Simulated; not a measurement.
# Bands of HgSe along high-symmetry lines, by element

HgSe (space group F4̄3m, No. 216), a = 6.078 Å. Calculated with the PBE functional and spin–orbit coupling (a plane-wave cutoff of 280 eV and 12 × 12 × 12 k-points). The size of the dots shows how much of each state lies on each element, as shares of the weight projected on atoms.

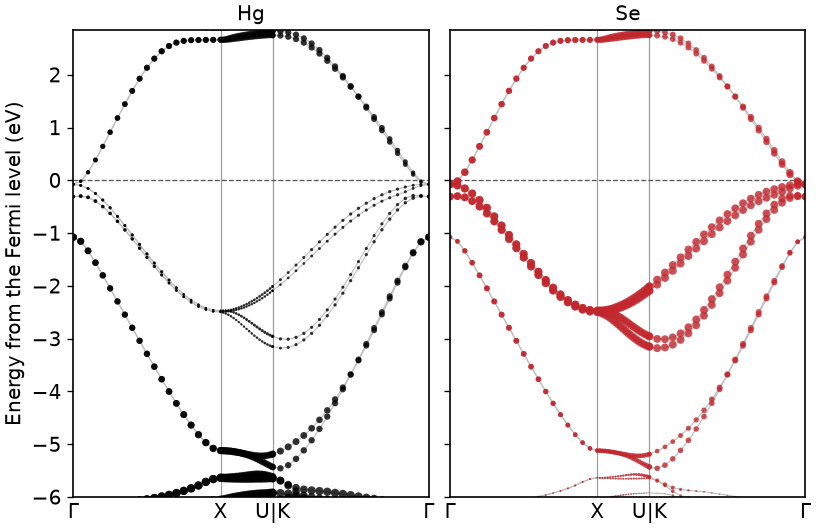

Within 0.3 eV of the Fermi level the states on these lines have 85 % of their weight on Se and 15 % on Hg.

Cost of the run (SCF and bands, PBE, spin-orbit, HgSe, 2 atoms, k-mesh 12×12×12, cutoff 280 eV): 9.4 s of wall time on 4 threads of AMD EPYC 7R43 (Zen 3), shared host.
